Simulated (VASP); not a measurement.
# YPd₃: crystal structure

YPd₃, cubic, space group Pm3̄m (No. 221); a = 4.003 Å. This is the relaxed structure, by PBEsol with D3(BJ) dispersion in VASP.

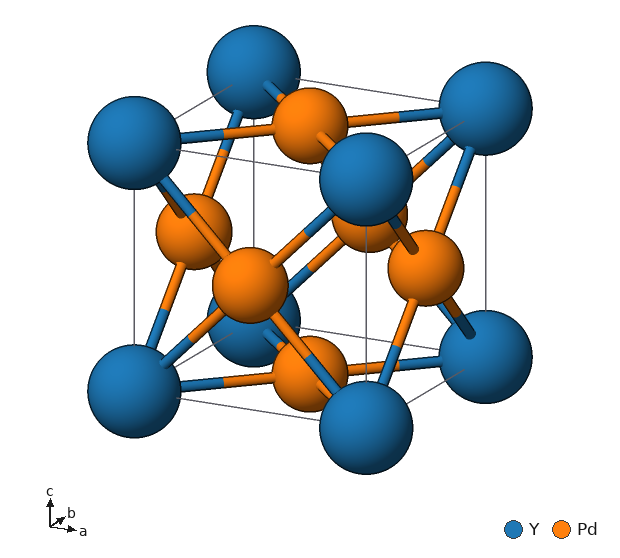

Thin lines mark the conventional cell.

Each Y has twelve Pd neighbours, 2.83 Å away, at the corners of a regular cuboctahedron. Each Pd has four Y neighbours, 2.83 Å away, in a flat square.

The conventional cell holds 1 formula unit in 64.1 Å³, which makes a density of 10.57 g/cm³. The relaxed cell's volume is 5.1 % smaller than the measured one.

Measured cost: 29 s on 2 MPI ranks of Intel Xeon 6975P-C (Granite Rapids), shared host (VASP, cell relaxation, PBEsol+D3(BJ), YPd3, 4 atoms, k-mesh 6×6×6, cutoff 520 eV).
